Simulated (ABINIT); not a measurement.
# Beyond one shot: BiTeI (P3m1), part 3 of 3

How far does self-consistency move the gap of BiTeI (P3m1)?

ABINIT 10.8.3; LDA and many-body steps on it, plane waves. Known limits of the many-body steps: not at the basis limit; exchange with frozen shells missing; no spin-orbit coupling; coarse k mesh.

So far. Step 7 (evGW0, cycle 3): Against the cycle before, the gap moves by +0.010 eV. Step 10 (evGW, cycle 1): Against G0W0 in ABINIT (3×3×2 mesh, 228 bands, screening to 130.6 eV, Godby-Needs plasmon pole), the gap moves by +0.141 eV.

## 12. Screening, 3×3×2 mesh, 228 bands, screening to 130.6 eV

This step: RPA screening on LDA from quasiparticle energies, plane waves, norm-conserving pseudopotentials.

The input, run.abi:

```
acell 3*1.0 Angstrom
rprim 
  4.339000001720 -0.000000000399 0.000000000000
  -2.169500000514 3.757684228710 0.000000000000
  0.000000000000 0.000000000000 6.854000000000
ntypat 3
znucl 83 52 53
natom 3
typat 1 2 3
xred 
  -0.000000000000 -0.000000000000 0.921045105949
  0.666666666667 0.333333333333 0.674954292903
  0.333333333333 0.666666666667 0.223300591148
pp_dirpath "pseudos"
pseudos "Bi.upf, Te.upf, I.upf"
ecut 34
ngkpt 3 3 2
nshiftk 1
shiftk 0 0 0
kptopt 1
chksymbreak 0
istwfk *1
occopt 1
irdwfk 1
optdriver 3
nband 228
ecuteps 4.8
inclvkb 2
awtr 1
symchi 1
irdqps 1
gwcalctyp 10
nqptdm 5
qptdm 
  0.3333333333 0.0000000000 0.0000000000
  0.3333333333 0.3333333333 0.0000000000
  0.0000000000 0.0000000000 0.5000000000
  0.3333333333 0.0000000000 0.5000000000
  0.3333333333 0.3333333333 0.5000000000
indata_prefix "in"
outdata_prefix "out"
tmpdata_prefix "tmp"
```

The input, mrgscr.stdin:

```
2
merged
q0_SCR
out_SCR
1
```

On the command line:

```sh
> OMP_NUM_THREADS=1 mpirun -n 8 abinit run.abi > log; mrgscr < mrgscr.stdin
```

Numbers of over 12 decimals in the logs are rounded to 6 here.

The log of the run:

```text
.Version 10.8.3 of ABINIT. v10.8.2 released Aug 2026.

 Symmetries : space group P3 m 1 (#156); Bravais hP (primitive hexag.)
[... echo of the input left out ...]
== DATASET  1 ==================================================================
-   mpi_nproc: 8, omp_nthreads: 1 (-1 if OMP is not activated)

--- !DatasetInfo
iteration_state: {dtset: 1, }
dimensions: {natom: 3, nkpt: 6, mband: 228, nsppol: 1, nspinor: 1, nspden: 1, mpw: 7173, }
cutoff_energies: {ecut:  34.0, pawecutdg:  -1.0, }
[...]
q-point number  1        q = ( 0.333333, 0.000000, 0.000000) [r.l.u.]
--------------------------------------------------------------------------------
[... chi0 elements left out ...]
  Average fulfillment of the sum rule on Im[epsilon] for q-point    2 :    113.96  [%]

--------------------------------------------------------------------------------
  q-point number  2        q = ( 0.333333, 0.333333, 0.000000) [r.l.u.]
--------------------------------------------------------------------------------
[... chi0 elements left out ...]
  Average fulfillment of the sum rule on Im[epsilon] for q-point    3 :    108.66  [%]

 [... 3 further q-points ...]
```

Wall time 26 s (8 MPI ranks of Arm Neoverse V1, shared host); peak memory 1.8 GiB; 3.4 min of CPU time.

This step gave:

```yaml
plasma_frequency: 21.65 eV
plane_waves_in_the_screening_matrix: 379
```

This screening reads the quasiparticle levels of the cycle before.

## 13. evGW, cycle 2

This step: evGW on LDA, plane waves, norm-conserving pseudopotentials.

Changes to run.abi since step 12:

```diff
@@ -24,12 +24,10 @@
 irdwfk 1
-optdriver 3
+optdriver 4
 nband 228
-ecuteps 4.8
-inclvkb 2
-awtr 1
-symchi 1
-irdqps 1
 gwcalctyp 10
-nqptdm 5
-qptdm 
+ecutsigx 34
+symsigma 1
+nkptgw 6
+kptgw 
+  0.0000000000 0.0000000000 0.0000000000
   0.3333333333 0.0000000000 0.0000000000
@@ -39,2 +37,13 @@
   0.3333333333 0.3333333333 0.5000000000
+bdgw 
+  11 23
+  11 23
+  11 23
+  11 23
+  11 23
+  11 23
+ecuteps 4.8
+irdscr 1
+ppmodel 1
+irdqps 1
 indata_prefix "in"
```

On the command line:

```sh
> OMP_NUM_THREADS=1 mpirun -n 8 abinit run.abi > log
```

The log of the run:

```text
.Version 10.8.3 of ABINIT. v10.8.2 released Aug 2026.

 Symmetries : space group P3 m 1 (#156); Bravais hP (primitive hexag.)
[... echo of the input left out ...]
== DATASET  1 ==================================================================
-   mpi_nproc: 8, omp_nthreads: 1 (-1 if OMP is not activated)

--- !DatasetInfo
iteration_state: {dtset: 1, }
dimensions: {natom: 3, nkpt: 6, mband: 228, nsppol: 1, nspinor: 1, nspden: 1, mpw: 7173, }
cutoff_energies: {ecut:  34.0, pawecutdg:  -1.0, }
[...]
.  kptgw no:  4; Maximum DeltaE = (  -0.007   0.000) for band index:  1
.  kptgw no:  5; Maximum DeltaE = (  -0.007   0.000) for band index:  2
.  kptgw no:  6; Maximum DeltaE = (  -0.008   0.001) for band index:  1

== END DATASET(S) ==============================================================
================================================================================

 -outvars: echo values of variables after computation  --------
           etotal      0.0000000000E+00
            nband         228
             nkpt           6
          spgroup         156
 [... the other variables as echoed above ...]

 Calculation completed.
```

The job ended after 2.4 min (8 MPI ranks; peak memory 2.8 GiB).

Numbers from this step:

| Quantity | Value |
| --- | --- |
| quasiparticle gap on the mesh | 1.721 eV |
| gap of the density functional on the mesh | 1.118 eV |
| k of the valence top | 0, 0, 0.5 |
| k of the conduction bottom | 0, 0, 0.5 |
| least direct quasiparticle gap on the computed points | 1.721 eV |

Against the cycle before, the gap moves by +0.004 eV.

## 14. The runs together

Times are wall times on 8 MPI ranks of Arm Neoverse V1, shared host, good to a factor of about two. A run's time includes the screening step that it read.

| run | mesh | bands | screening cutoff (eV) | DFT gap (eV) | gap on the mesh (eV) | direct (eV) | ε∞ used | time |
| --- | --- | --- | --- | --- | --- | --- | --- | --- |
| G0W0 | 3×3×2 | 228 | 130.6 | 1.118 | 1.576 | 1.576 | 15.63 | 55 s |
| evGW0, cycle 1 | 3×3×2 | 228 | 130.6 | 1.118 | 1.703 | 1.703 | 15.63 | 3 min |
| evGW0, cycle 2 | 3×3×2 | 228 | 130.6 | 1.118 | 1.625 | 1.625 | 15.63 | 3 min |
| evGW0, cycle 3 | 3×3×2 | 228 | 130.6 | 1.118 | 1.635 | 1.635 | 15.63 | 3 min |
| evGW, cycle 1 | 3×3×2 | 228 | 130.6 | 1.118 | 1.717 | 1.717 | 12.92 | 3.1 min |
| evGW, cycle 2 | 3×3×2 | 228 | 130.6 | 1.118 | 1.721 | 1.721 | 12.60 | 3.1 min |

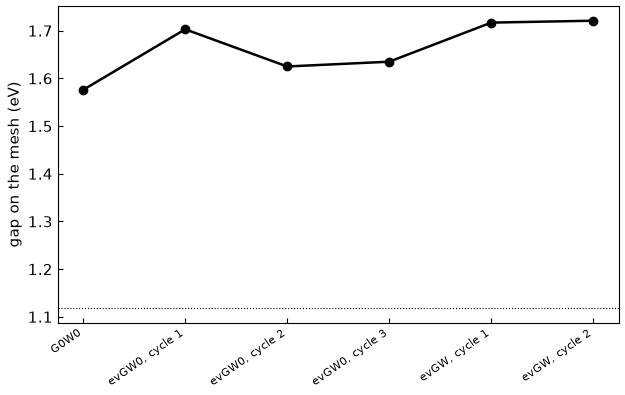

The gap through the cycles; the dotted line is the starting gap.

## 15. What came out

| Quantity | Value |
| --- | --- |
| G0W0 | 1.576 eV |
| evGW0, cycle 1 | 1.703 eV |
| evGW0, cycle 2 | 1.625 eV |
| evGW0, cycle 3 | 1.635 eV |
| evGW, cycle 1 | 1.717 eV |
| evGW, cycle 2 | 1.721 eV |
| known limits | not at the basis limit; exchange with frozen shells missing; no spin-orbit coupling; coarse k mesh |

In words: Only the bands that the input lists are updated; the others, empty or deep, keep the functional's energies or take a rigid shift. The evGW loop starts from the last levels of evGW0, so its cycles and time come on top of those. evGW0 ends at 1.63 eV, +0.06 eV from G0W0, after 3 cycles that took 7.2 min beside the first screening; the last moved the gap by 0.010 eV. evGW ends at 1.72 eV, +0.15 eV from G0W0, after 2 cycles that took 6.2 min beside the first screening; the last moved the gap by 0.004 eV. The first cycle of evGW0 takes the full correction, without the factor Z, so it overshoots the one-shot value. Against experiment, by evGW, cycle 2: the gap of 1.72 eV lies +1.34 eV from the measured 0.38 eV (kind not stated, quoted 2013). These are gaps on the mesh, at modest bands and cutoff. The calculation has static nuclei and no excitons; a measured gap holds zero-point and thermal motion, which mostly lowers it. Bands and cutoff are finite, so the gap is not at the basis limit. The miss can reach some tenths of an eV and take either sign; the mesh is an error of its own. The 3×3×2 mesh is coarse for this cell, which bears on the long-range parts of exchange and screening. Where an edge is built on 6p states of lead, bismuth or thallium, scalar-relativistic gaps usually stand too wide, by a few tenths to over one eV. The norm-conserving file of at least one element keeps a d shell over frozen s and p shells of the same row. Exchange with those shells is missing from the self-energy, an error of 0.3 to 0.9 eV in cases checked, whose sign depends on which edge lies on those atoms. In the updated screening the q = 0 part is built from Kohn-Sham bands under a rigid shift, the other q from the quasiparticle levels. The many-body steps are scalar-relativistic: spin-orbit coupling is not in them.

[Paths, hosts, dates, memory and timing lines, banners, echoed tables and standing remarks are left out of the program output.]

[Logs are printed without paths, hosts, clocks, repeated set-up lines and the standing remarks that a program may print on its own settings, such as how far it seeks lower states.]

[Runs of the session that timed out or met a known fault of the program may be left out.]

[Hosts, paths, dates, database ids (printed as entryN), source tags and the programs' standing remarks are cut or masked in the printed files.]

[G0W0 gaps are taken among the corrected bands and points alone; a level outside them can change the order at an edge.]

[Where the unnamed code stands beside ABINIT at settings called matched, ABINIT's density can come from a denser mesh and the files from another edition; pairs whose starting gaps differed by over 0.03 eV were left out, so agreement reads better than it is.]
